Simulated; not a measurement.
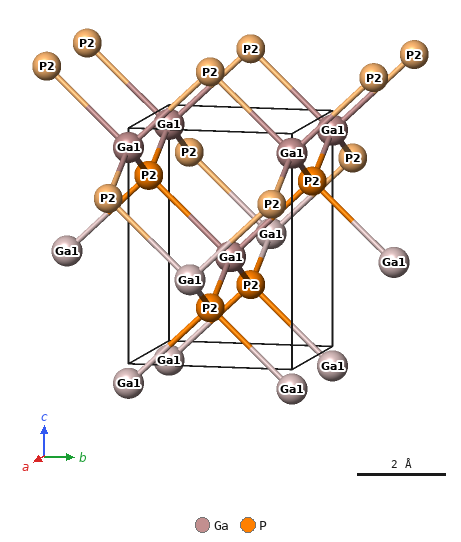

Fig. 1: The input geometry of run A (ball-and-stick view of the cell 2 times as large as that of the calculation, set on its symmetry axes, seen slightly off an axis; neighbours outside the cell are drawn fainter; atoms are numbered from 1 in the order of the input). An atom can appear more than once, as a periodic image.

## Two runs on GaP

System: GaP (Imm2, 2 atoms in the cell).
Method of run A: DFT PBE, scalar-relativistic, plane waves, PAW, no spin polarisation.

The structure derives from an entry of the Crystallography Open Database. Text and figures count atoms from 1; the logs count them from 0 in places.

The input, run A:
```yaml
crystal:
  lattice:
    - [0.0, 2.72525, 2.72525]
    - [2.72525, 0.0, 2.72525]
    - [2.72525, 2.72525, 0.0]
  atoms:
    - { symbol: Ga, position: [0.0825612329, -0.0825612329, -0.0825612329] }
    - { symbol: P, position: [0.75, 0.75, 0.75] }
basis:
  ecutwfc: 420
kpoints:
  mp_grid: { grid: [8, 8, 8] }
hamiltonian:
  xc: pbe
scf:
  occupations: { method: gaussian, width: 0.05 }
output:
  forces: true
  stress: true
  eigenvalues: true
```

Command:
```bash
dft run input.yaml --threads 1 --pin off --max-ram 2560MiB --backend cpu --events-out ev --progress --plain --runs-dir out
```

Hardware: 1 thread of AMD EPYC (Zen 5), 32 GiB of memory available, shared host.

Output, shortened to warnings, some set-up lines, iterations and results (run A):
```
Basis set: ecut = 420 eV, 749 PW (Γ), exchange–correlation on 54×54×54 points (8 copies of the dense FFT grid, shifted against one another)
Symmetry: 4 space group operations
k-points: 95 of 512 (time reversal used)
Initial density: superposition of atomic densities (neutral atoms: chi_scale 0, normalization atom), corrected by the library's trained network
[...]
SCF iter   1: F=—  HF=-4538.611727 eV  |F-HF|=—  |Δ(HF+E_count)|=         —  Δρ=1.38e-3  dr2=6.33e-4  ethr=1.77e-3  ⟨swp⟩=6.1  Hψ=8063  notcnv=0
SCF iter   2: F=—  HF=-4538.611799 eV  |F-HF|=—  |Δ(HF+E_count)|=   7.19e-5  Δρ=5.45e-4  dr2=5.17e-5  ethr=3.52e-6  ⟨swp⟩=2.7  Hψ=3067  notcnv=0
SCF iter   3: F=—  HF=-4538.611852 eV  |F-HF|=—  |Δ(HF+E_count)|=   5.28e-5  Δρ=1.88e-4  dr2=5.52e-6  ethr=2.87e-7  ⟨swp⟩=3.0  Hψ=2232  notcnv=0
SCF iter   4: F=—  HF=-4538.611864 eV  |F-HF|=—  |Δ(HF+E_count)|=   1.15e-5  Δρ=5.01e-5  dr2=4.68e-7  ethr=3.07e-8  ⟨swp⟩=2.0  Hψ=2112  notcnv=0
SCF iter   5: F=-4538.611864 eV  HF=-4538.611864 eV  |F-HF|=7.77e-8  |Δ(HF+E_count)|=   3.52e-7  Δρ=1.11e-5  dr2=4.33e-8  ethr=2.60e-9  ⟨swp⟩=2.0  Hψ=2104  notcnv=0
SCF iter   6: F=-4538.611864 eV  HF=-4538.611864 eV  |F-HF|=1.09e-10  |Δ(HF+E_count)|=   1.52e-8  Δρ=3.43e-6  dr2=2.41e-9  ethr=2.41e-10  ⟨swp⟩=4.1  Hψ=6542  notcnv=0
SCF 1 converged in 6 iterations: F = -4538.611864 eV  dr2 = 2.41e-9
SCF converged after 6 iterations
Free energy (F): -4538.611864 eV
Harris-Foulkes:  -4538.611864 eV  (|F-HF|=1.09e-10)
Internal energy: -4538.611707 eV  (E = F + TS)
E sigma→0 (E₀):  -4538.611786 eV
Entropy (-TS):   -0.000156 eV (-0.078 meV/atom)
Fermi energy:    7.687188 eV
--- Per-component energies (eV) ---
  E_band       = -62.591902
  E_kinetic    = 187.538302
  E_local      = -2212.926656  (includes V_loc(G=0)·N_el)
  E_nonlocal   = 458.591365
  E_hartree    = 1020.454950
  E_xc         = -131.372488
  E_vxc        = -119.719848  (∫ρ·V_xc dr)
  E_paw        = -2557.282297  (= ΣΔE_a)
  E_vpaw       = -416.985345  (= ΣTr[D̂ρ^β])
  E_aug_tail   = -0.000106  (compensation charges beyond the density's cutoff)
  E_ewald      = -1303.614779
  E_smearing   = -0.000156  (= −TS)
  E_closure    = -0.000000  (closes the sum)
  Σ components = -4538.611864   (vs F -4538.611864, Δ=0.00e0)
--- Forces (eV/Å), atoms counted from 1 ---
  atom   1  Ga     3.78580932     0.00000000    -0.00000000
  atom   2  P     -3.78578653    -0.00000000    -0.00000000
  max |Σ_I F_I| component: 2.28e-5 eV/Å
--- Stress (GPa, compression-positive) ---
        3.322586       0.000000      -0.000000
        0.000000      12.046182      14.816862
       -0.000000      14.816862      12.046182
  P = ⅓ Tr σ = 9.1383 GPa (91.383 kbar)
```

For run B the input was changed thus:
```diff
-    - { symbol: Ga, position: [0.0825612329, -0.0825612329, -0.0825612329] }
+    - { symbol: Ga, position: [0.0412806165, -0.0412806165, -0.0412806165] }
```

Predict how the results change.

With the same functional and potentials, run B lies 343.0 meV per atom lower. A gap of 0.63 eV opens on the mesh, where run A has none. The pressure goes from 9.14 to 4.26 GPa. The largest force goes from 3.786 to 2.174 eV/Å. The SCF takes 7 iterations against 6.

Output, shortened to warnings, some set-up lines, iterations and results (run B):
```
Basis set: ecut = 420 eV, 749 PW (Γ), exchange–correlation on 54×54×54 points (8 copies of the dense FFT grid, shifted against one another)
Symmetry: 4 space group operations
k-points: 95 of 512 (time reversal used)
Initial density: superposition of atomic densities (neutral atoms: chi_scale 0, normalization atom), corrected by the library's trained network
[...]
SCF iter   1: F=—  HF=-4539.299246 eV  |F-HF|=—  |Δ(HF+E_count)|=         —  Δρ=1.50e-3  dr2=9.98e-4  ethr=1.77e-3  ⟨swp⟩=6.1  Hψ=8125  notcnv=0
SCF iter   2: F=—  HF=-4539.298180 eV  |F-HF|=—  |Δ(HF+E_count)|=   1.07e-3  Δρ=1.42e-3  dr2=5.11e-4  ethr=5.55e-6  ⟨swp⟩=2.4  Hψ=3088  notcnv=0
SCF iter   3: F=—  HF=-4539.297929 eV  |F-HF|=—  |Δ(HF+E_count)|=   2.51e-4  Δρ=5.79e-4  dr2=8.16e-5  ethr=2.84e-6  ⟨swp⟩=2.4  Hψ=1914  notcnv=0
SCF iter   4: F=—  HF=-4539.297960 eV  |F-HF|=—  |Δ(HF+E_count)|=   3.12e-5  Δρ=2.05e-4  dr2=9.71e-6  ethr=4.53e-7  ⟨swp⟩=2.0  Hψ=2101  notcnv=0
SCF iter   5: F=—  HF=-4539.297956 eV  |F-HF|=—  |Δ(HF+E_count)|=   4.89e-6  Δρ=5.23e-5  dr2=1.01e-6  ethr=5.40e-8  ⟨swp⟩=2.1  Hψ=2065  notcnv=0
SCF iter   6: F=—  HF=-4539.297956 eV  |F-HF|=—  |Δ(HF+E_count)|=   8.41e-8  Δρ=3.25e-5  dr2=2.14e-7  ethr=5.63e-9  ⟨swp⟩=2.7  Hψ=2007  notcnv=0
SCF iter   7: F=-4539.297956 eV  HF=-4539.297956 eV  |F-HF|=1.49e-8  |Δ(HF+E_count)|=   6.58e-8  Δρ=8.42e-6  dr2=1.53e-8  ethr=5.56e-10  ⟨swp⟩=6.1  Hψ=6056  notcnv=0
SCF 1 converged in 7 iterations: F = -4539.297956 eV  dr2 = 1.53e-8
SCF converged after 7 iterations
Free energy (F): -4539.297956 eV
Harris-Foulkes:  -4539.297956 eV  (|F-HF|=1.49e-8)
Internal energy: -4539.297956 eV  (E = F + TS)
E sigma→0 (E₀):  -4539.297956 eV
Fermi energy:    7.907449 eV
--- Per-component energies (eV) ---
  E_band       = -59.422577
  E_kinetic    = 186.639010
  E_local      = -2203.731100  (includes V_loc(G=0)·N_el)
  E_nonlocal   = 458.767946
  E_hartree    = 1018.282143
  E_xc         = -130.940995
  E_vxc        = -119.218044  (∫ρ·V_xc dr)
  E_paw        = -2558.072127  (= ΣΔE_a)
  E_vpaw       = -418.438134  (= ΣTr[D̂ρ^β])
  E_aug_tail   = -0.000115  (compensation charges beyond the density's cutoff)
  E_ewald      = -1310.242718
  E_smearing   = -0.000000  (= −TS)
  E_closure    = 0.000000  (closes the sum)
  Σ components = -4539.297956   (vs F -4539.297956, Δ=0.00e0)
--- Forces (eV/Å), atoms counted from 1 ---
  atom   1  Ga     2.17350790     0.00000000    -0.00000000
  atom   2  P     -2.17348939    -0.00000000     0.00000000
  max |Σ_I F_I| component: 1.85e-5 eV/Å
--- Stress (GPa, compression-positive) ---
        2.743035      -0.000000      -0.000000
       -0.000000       5.013571       7.118436
       -0.000000       7.118436       5.013571
  P = ⅓ Tr σ = 4.2567 GPa (42.567 kbar)
```

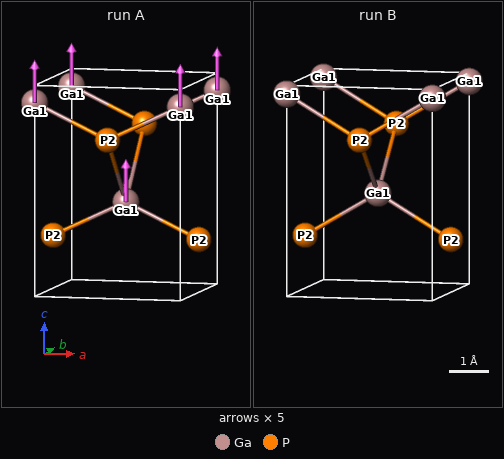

Fig. 2: The two input geometries at one scale (ball-and-stick view of the cell 2 times as large as that of the calculation, set on its symmetry axes, seen slightly off an axis). The pink arrows on the first give the shifts of the atoms relative to the cell, magnified 5 times. Ga1 moves most: 0.22 Å. P stays in place. The cell doesn't change. Among the contacts that change: Ga1–P2 2.646 → 2.497 Å.

The two runs side by side:

```csv
quantity,run A,run B
outcome,converged,converged
free energy per atom (eV),−2269.3059,−2269.6490
gap on the mesh (eV),0.00,0.63
pressure (GPa),9.14,4.26
largest force (eV/Å),3.786,2.174
SCF iterations,6,7
irreducible k-points,95,95
plane waves at Γ,749,749
wall time (shared host),1.8 s,2 s
```
